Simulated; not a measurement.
## Electronic structure of SmH$_{3}$ in real space

Input

```
crystal:
  lattice:
    - [0.0, 2.65887029, 2.65887029]
    - [2.65887029, 0.0, 2.65887029]
    - [2.65887029, 2.65887029, 0.0]
  atoms:
    - { symbol: Sm, position: [0.0, 0.0, 0.0], spin: 5.0 }
    - { symbol: H, position: [0.5, 0.5, 0.5] }
    - { symbol: H, position: [0.75, 0.75, 0.75] }
    - { symbol: H, position: [0.25, 0.25, 0.25] }
hamiltonian:
  xc: pbe
  pseudopotentials: { kind: paw }
magnetization:
  spin_polarized: true
kpoints:
  mp_grid: { grid: [9, 9, 9] }
scf:
  occupations: { method: fermi_dirac, width: 0.05 }
output:
  forces: true
  stress: true
  eigenvalues: true
  write_density: true
  write_potential: true
  elf: true
  volumetric_format: npy
```

Launched as:

```sh
dft run input.yaml --threads 2 --pin off --max-ram 5120MiB --backend cpu --events-out ev --progress --plain --runs-dir out
```

Below, planes, directions and counts refer to the conventional cell (a = 5.32 Å, b = 5.32 Å, c = 5.32 Å, α = 90.00°, β = 90.00°, γ = 90.00°).

Space group Fm-3m; a structure from a database of computed crystals, not necessarily the ambient phase; the SCF solution may not be the lowest one; no Hubbard U on the f states and no spin–orbit coupling; the program warned that an open shell was started evenly filled; spin-polarised.

The calculation used an electronic-structure code Kohn-Sham DFT of a periodic cell, PBE, built-in PAW.

Core electrons are frozen (PAW), and the valence fields are smoothed inside the atomic spheres.

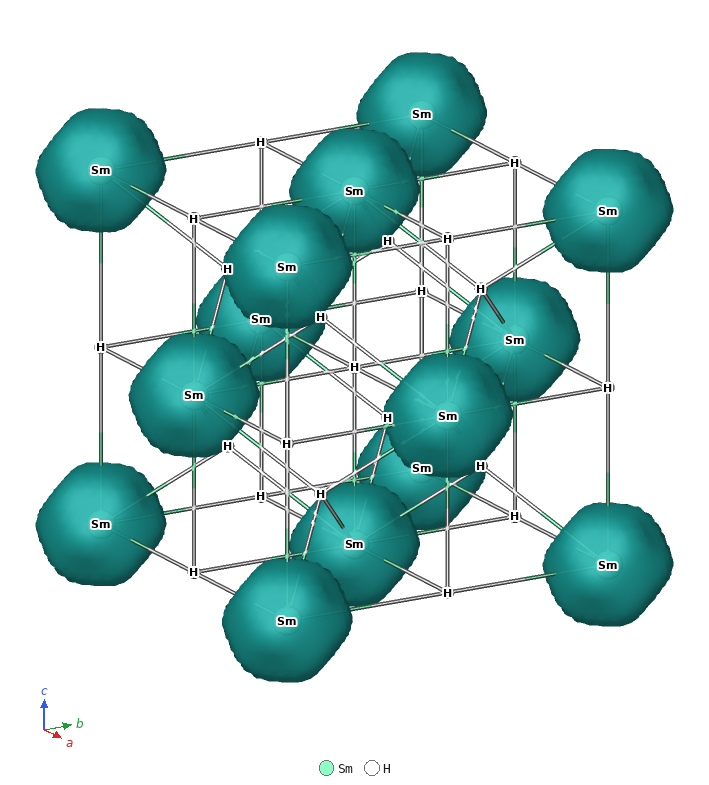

Figure 1. Isosurfaces of the magnetisation density (up minus down) at +0.2 (teal) and −0.2 e/Å³ (pink), seen at an oblique angle. Sticks mark near contacts.

Where is the spin, and how is it ordered?

Answer. The spin density sits on Sm: +5.1 μB (×4) in one cell of 16 atoms, with smaller moments on H (up to −0.07 μB): parallel moments, as they must be, since the calculation's own cell holds one magnetic site. The cell of the calculation (4 atoms) carries 5.2 μB of net spin moment. Only one sign reaches the isovalue.

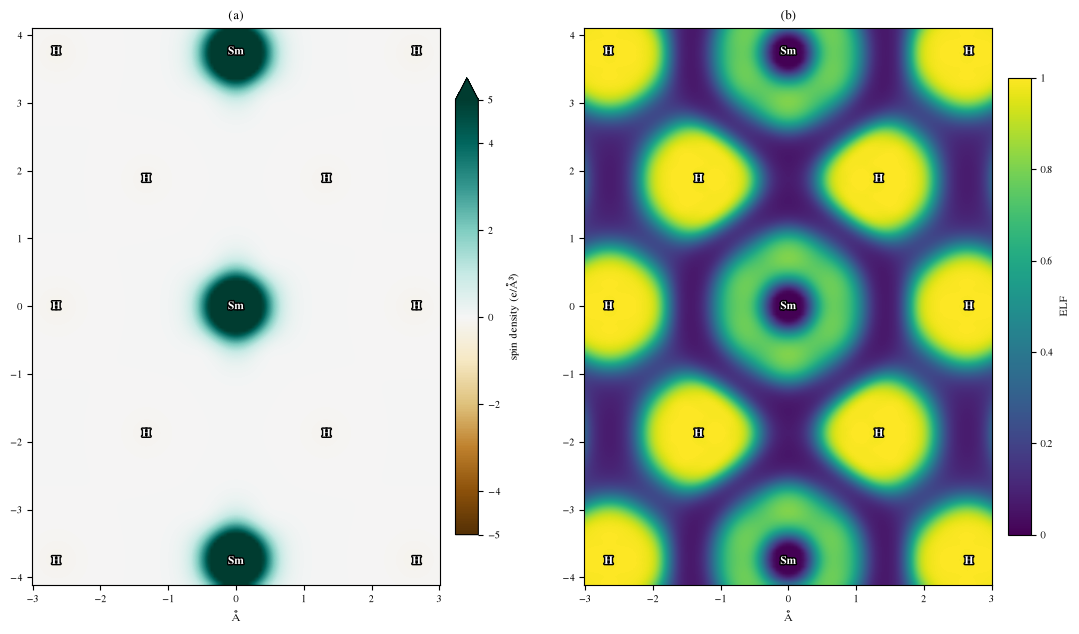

Figure 2. (a) spin density (up minus down); (b) ELF on the (110) plane of the conventional cell.

Read the bonding off the picture.

Answer. The plane passes through Sm and H nuclei.
Sm–H (2.30 Å): the ELF climbs to about 1 towards the hydrogen.
Sm–H (2.66 Å): the ELF climbs to about 1 towards the hydrogen.
The features right at Sm lie inside the PAW spheres, where the map follows smoothed inner orbitals and isn't to be read closely.

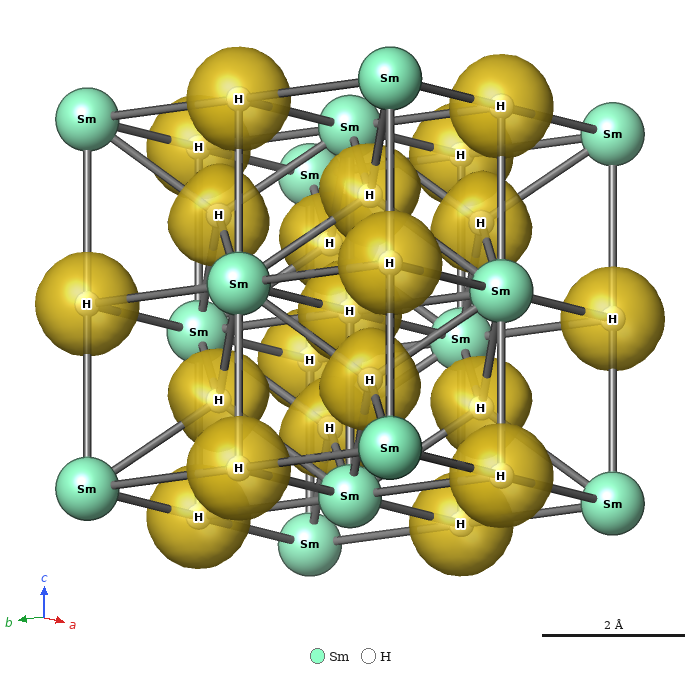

Figure 3. Isosurface of the ELF at 0.8 (yellow), seen at an oblique angle. Only the valence region is drawn (cores and ρ < 0.01 e/Å³ removed). Sticks mark near contacts.

Where are the electrons localised?

Answer. At this value the surface marks out twelve regions around hydrogen nuclei, counted in one cell of 16 atoms. Any copies at cell faces, edges or corners count once.

Time and hardware: the PBE single point behind this (4 atoms in its input) took 5.1 s on 2 threads of Arm Neoverse V2, with a peak memory of 0.32 GiB. The host was shared, so the time is rough. The program was a development build.
